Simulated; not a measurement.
## MgTe (F-43m): vibrational entropy S against temperature, fitted and tested on a withheld row

System: MgTe (F-43m), 1 Mg and 1 Te in the cell. Cell as run: a = 4.534, b = 4.534, c = 4.534 Å, angles 60.0, 60.0, 60.0°, 2 atoms. From the study “MgTe (F-43m): phonons and vibrational spectra”.

Method: DFT PBE+D3(BJ), scalar-relativistic, plane waves, PAW; PAW set soft_1. Settings shared by all rows: cutoff 420 eV, 8×8×8 k-mesh, 4×4×4 q-mesh, fixed occupations, PAW set soft 1. The program's warnings: phonon interpolation lacks quadrupole term. Without the field, the optical modes at Γ form one degenerate level at 245 cm⁻¹. With the macroscopic field of the longitudinal modes the top of the zone-centre spectrum lies at 290 cm⁻¹, against 245 cm⁻¹ without it. Spin-orbit coupling is left out, which can matter for the heavy elements here. These are harmonic frequencies at zero temperature: anharmonic shifts, linewidths and thermal expansion are left out.

Harmonic thermodynamic functions per atom, from the density of states. Interpolated from a 4×4×4 q mesh.

Computed values, one withheld:

```tsv
temperature (K)	vibrational entropy S (J/mol-atom/K)
0	0.00
50	7.44
100	16.19
200	29.49
300	38.68
400	45.52
500	50.92
600	?
700	59.17
800	62.47
900	65.38
1000	67.99
```

**Question.** Fit the rows given and predict the vibrational entropy S at temperature = 600 K.

**Law.** At high temperature the harmonic entropy is S = 3R [ln(T/θ₀) + 1] + b/T², with kθ₀ the geometric mean of ħω, so S − 3R ln T is a straight line in 1/T² (3R = 24.943 J/(mol K), T in K). Only rows from 300 K up are used. In symbols, S − 3R ln T = c0 + c1 (10⁴/T²), with vibrational entropy S in J/mol-atom/K.

**Fit.** Least squares on 7 rows: the means are 0.0388556 for 10⁴/T² and -104.103 for S − 3R ln T; the sums about the means are Sxx = 0.00819644 and Sxy = 0.0585128. So c1 = Sxy/Sxx = 7.1388 and c0 = -104.103 − c1 × 0.0388556 = -104.381.

```tsv
temperature (K)	10⁴/T²	S − 3R ln T	computed	fit	computed − fit
300	0.11111	-103.5917	38.68	38.684	-0.004
400	0.0625	-103.9275	45.52	45.513	0.007
500	0.04	-104.0935	50.92	50.918	0.002
700	0.020408	-104.2362	59.17	59.171	-0.001
800	0.015625	-104.2669	62.47	62.467	0.003
900	0.012346	-104.2949	65.38	65.382	-0.002
1000	0.01	-104.3129	67.99	67.993	-0.003
```

The intercept is 3R (1 − ln θ₀), so θ₀ = exp(1 − c0/3R) = 179 K, or 124 cm⁻¹.

**Prediction.** At temperature = 600 K, 10⁴/T² = 0.027778, the fit gives S − 3R ln T = -104.1827, so the law predicts 55.378 J/mol-atom/K. The computed value is 55.38 J/mol-atom/K, within one unit of its last digit of the prediction. The row lies between fitted rows, so this is an interpolation.

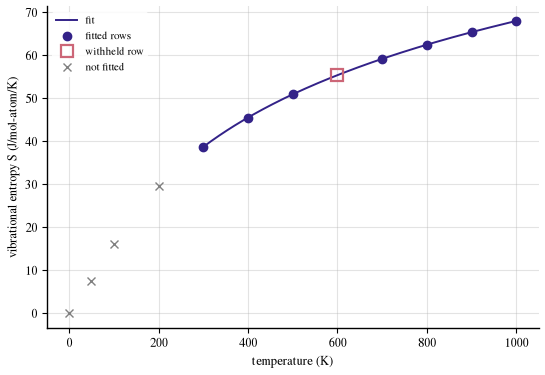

The rows, the fitted law and the withheld row.

Cost of the run (DFPT phonons, PBE+D3(BJ), MgTe, 2 atoms, k-mesh 8×8×8, cutoff 420 eV, q-mesh 4×4×4): 93 s of wall time on 4 threads of Arm Neoverse V2, shared host.

[Logs are printed without paths, hosts, clocks, repeated set-up lines and the standing remarks that a program may print on its own settings, such as how far it seeks lower states.]

[Hosts, paths, dates, database ids (printed as entryN), source tags and the programs' standing remarks are cut or masked in the printed files.]
